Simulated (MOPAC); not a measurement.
# PM6-DH+ run of C5H10O (3-methyl-2-butanone)

Aim: a structure relaxation of C5H10O (3-methyl-2-butanone). 

The calculation is run with MOPAC 23.2.5.

1 further run of the same task is left out (set aside as unsound or not needed).

**What was measured.**

CRC Handbook of Chemistry and Physics quotes, for the gas at 298.15 K: heat of formation -62.8 kcal/mol.

The results are compared with them further down.

## Step 1: The system as given

C5H10O has 16 atoms, charge 0, and is taken as a singlet. SMILES: `CC(=O)C(C)C`. All atoms were displaced at random from a relaxed shape. The run starts from this shape.

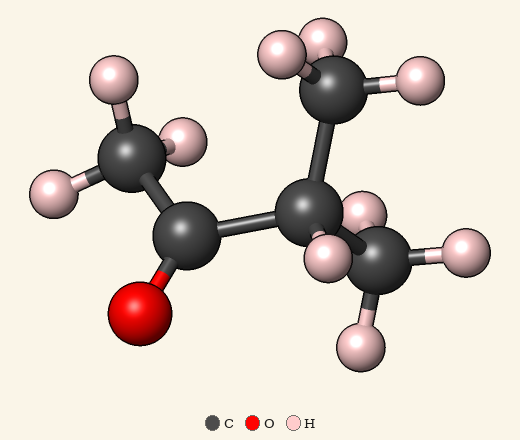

The structure, seen from a chosen angle (carbon dark grey, oxygen red, hydrogen pink).

## Step 2: A structure relaxation at PM6-DH+

run.mop reads:

```
PM6-DH+ MULLIK GNORM=0.02 DISP CYCLES=300 BONDS THREADS=1 AUX(PRECISION=6)
C5H10O
CC(=O)C(C)C
C     -0.651426 +1    -1.188236 +1     1.300454 +1
C      0.651594 +1    -0.469543 +1     0.970806 +1
O      1.689950 +1    -0.694528 +1     1.540917 +1
C      0.588555 +1     0.518367 +1    -0.196972 +1
C      0.650398 +1    -0.285345 +1    -1.505387 +1
C     -0.651483 +1     1.405312 +1    -0.158935 +1
H     -1.293628 +1    -0.483283 +1     1.851590 +1
H     -1.156203 +1    -1.506972 +1     0.443075 +1
H     -0.430284 +1    -2.014257 +1     1.961482 +1
H      1.479369 +1     1.116157 +1    -0.124395 +1
H      1.526376 +1    -0.919273 +1    -1.536373 +1
H     -0.235709 +1    -0.879316 +1    -1.623000 +1
H      0.725668 +1     0.421315 +1    -2.342503 +1
H     -1.569908 +1     0.835834 +1    -0.327833 +1
H     -0.579227 +1     2.140619 +1    -0.965532 +1
H     -0.726341 +1     1.940624 +1     0.787444 +1
```

Started as:

```console
mopac run.mop
```

run.out:

```text
MOPAC v23.2.5
PM6-DH+ CALCULATION RESULTS
[...]
 *  GNORM      - EXIT WHEN GRADIENT NORM DROPS BELOW 0.020
[...]
           Empirical Formula: C5 H10 O  =    16 atoms
      MOLECULAR POINT GROUP   :   C1
[...]
 CYCLE:     1 TIME:   0.008 TIME LEFT:  2.00D  GRAD.:    74.299 HEAT: -60.72974
[...]
 CYCLE:   106 TIME:   0.004 TIME LEFT:  2.00D  GRAD.:     0.048 HEAT: -63.64479
[...]
     SCF FIELD WAS ACHIEVED
[...]
                              SUM =        -63.64479 KCAL/MOL = FINAL HEAT OF FORMATION
          TOTAL ENERGY            =      -1040.54680 EV
          ELECTRONIC ENERGY       =      -4350.92615 EV
          CORE-CORE REPULSION     =       3310.37936 EV
          COSMO AREA              =        135.22 SQUARE ANGSTROMS
          COSMO VOLUME            =        128.26 CUBIC ANGSTROMS
          GRADIENT NORM           =          0.04817          =       0.01204 PER ATOM
          IONIZATION POTENTIAL    =          9.928100 EV
          HOMO LUMO ENERGIES (EV) =         -9.928  0.737
          NO. OF FILLED LEVELS    =         18
          MOLECULAR WEIGHT        =         86.1334         POINT GROUP:  C1
[...]
              NET ATOMIC CHARGES AND DIPOLE CONTRIBUTIONS
  ATOM NO.   TYPE          CHARGE      No. of ELECS.   s-Pop       p-Pop
    1          C          -0.630522        4.6305     1.10313     3.52739
    2          C           0.563609        3.4364     1.12015     2.31625
    3          O          -0.497379        6.4974     1.85135     4.64603
    4          C          -0.157853        4.1579     1.10060     3.05726
    5          C          -0.467041        4.4670     1.08393     3.38311
    6          C          -0.467954        4.4680     1.08379     3.38416
    7          H           0.190994        0.8090     0.80901
    8          H           0.185683        0.8143     0.81432
    9          H           0.193727        0.8063     0.80627
   10          H           0.157523        0.8425     0.84248
   11          H           0.156419        0.8436     0.84358
   12          H           0.151251        0.8487     0.84875
[...]
 DIPOLE           X         Y         Z       TOTAL
 POINT-CHG.    -2.788     0.362    -2.177     3.556
 HYBRID        -0.118    -0.089     0.053     0.157
 SUM           -2.906     0.273    -2.124     3.610
[...]
 * JOB ENDED NORMALLY *
[...]
```

Run time: 0.44 s. Hardware: 1 thread of Arm Neoverse N1, shared host.

Step by step:

```
step  energy from the first frame kept (eV)  largest force (eV/Å)
   0                                 0.0000                1.9870
   5                                -0.1120                0.2104
  10                                -0.1192                0.1268
  15                                -0.1216                0.0576
  20                                -0.1224                0.0197
  25                                -0.1227                0.0214
  30                                -0.1235                0.0268
  35                                -0.1248                0.0206
  40                                -0.1255                0.0325
  45                                -0.1257                0.0050
  50                                -0.1258                0.0113
  55                                -0.1256                0.0954
  60                                -0.1261                0.0070
  65                                -0.1262                0.0055
  70                                -0.1262                0.0021
  75                                -0.1262                0.0045
  80                                -0.1263                0.0086
  85                                -0.1264                0.0031
  90                                -0.1264                0.0188
  95                                -0.1264                0.0041
 100                                -0.1261                0.0622
 105                                -0.1264                0.0009
```

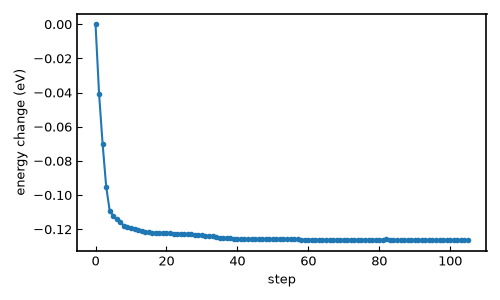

Energy along the run.

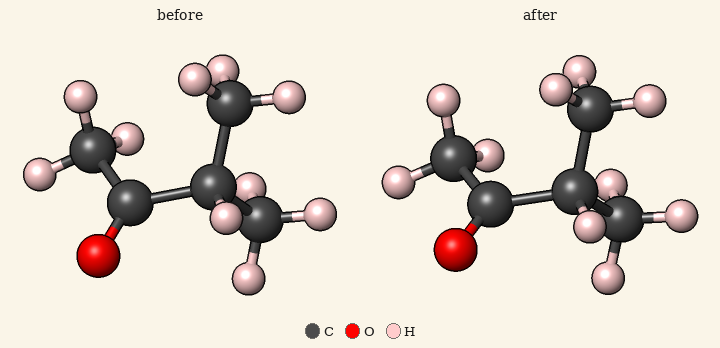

Before and after, at one scale.

After the run. Bond lengths: C1–C2 1.502 Å, C2–O3 1.211 Å, C2–C4 1.535 Å, C4–C5 1.529 Å, C4–C6 1.528 Å, C1–H7 1.098 Å, C1–H8 1.096 Å, C1–H9 1.100 Å, C4–H10 1.124 Å, C5–H11 1.097 Å, C5–H12 1.096 Å, C5–H13 1.097 Å, C6–H14 1.096 Å, C6–H15 1.097 Å, C6–H16 1.097 Å. Some angles: C1–C2–O3 121.6°, C1–C2–C4 118.2°, O3–C2–C4 120.2°, C2–C4–C5 109.9°, C2–C4–C6 110.7°, C5–C4–C6 112.3°, C2–C1–H7 110.9°, C2–C1–H8 112.5°, C2–C1–H9 111.0°, C2–C4–H10 106.9°.

## Step 3: Outcome

At PM6-DH+:

| quantity | value |
| --- | --- |
| total energy at the end | -38.23939 Eh |
| dipole moment | 3.61 D |
| HOMO energy | -9.93 eV |
| LUMO energy | 0.74 eV |
| HOMO–LUMO gap | 10.67 eV |
| dispersion energy | -4.49 kJ/mol |
| heat of formation | -63.6 kcal/mol |

What this shows: At the final geometry: Bond lengths: C1–C2 1.502 Å, C2–O3 1.211 Å, C2–C4 1.535 Å, C4–C5 1.529 Å, C4–C6 1.528 Å, C1–H7 1.098 Å, C1–H8 1.096 Å, C1–H9 1.100 Å, C4–H10 1.124 Å, C5–H11 1.097 Å, C5–H12 1.096 Å, C5–H13 1.097 Å, C6–H14 1.096 Å, C6–H15 1.097 Å, C6–H16 1.097 Å. Some angles: C1–C2–O3 121.6°, C1–C2–C4 118.2°, O3–C2–C4 120.2°, C2–C4–C5 109.9°, C2–C4–C6 110.7°, C5–C4–C6 112.3°, C2–C1–H7 110.9°, C2–C1–H8 112.5°, C2–C1–H9 111.0°, C2–C4–H10 106.9°. The optimisation took 105 steps and changed the energy by -0.126 eV. The measured heat of formation at 298 K is -62.8 kcal/mol (CRC Handbook of Chemistry and Physics); the method is off by -0.9 kcal/mol.
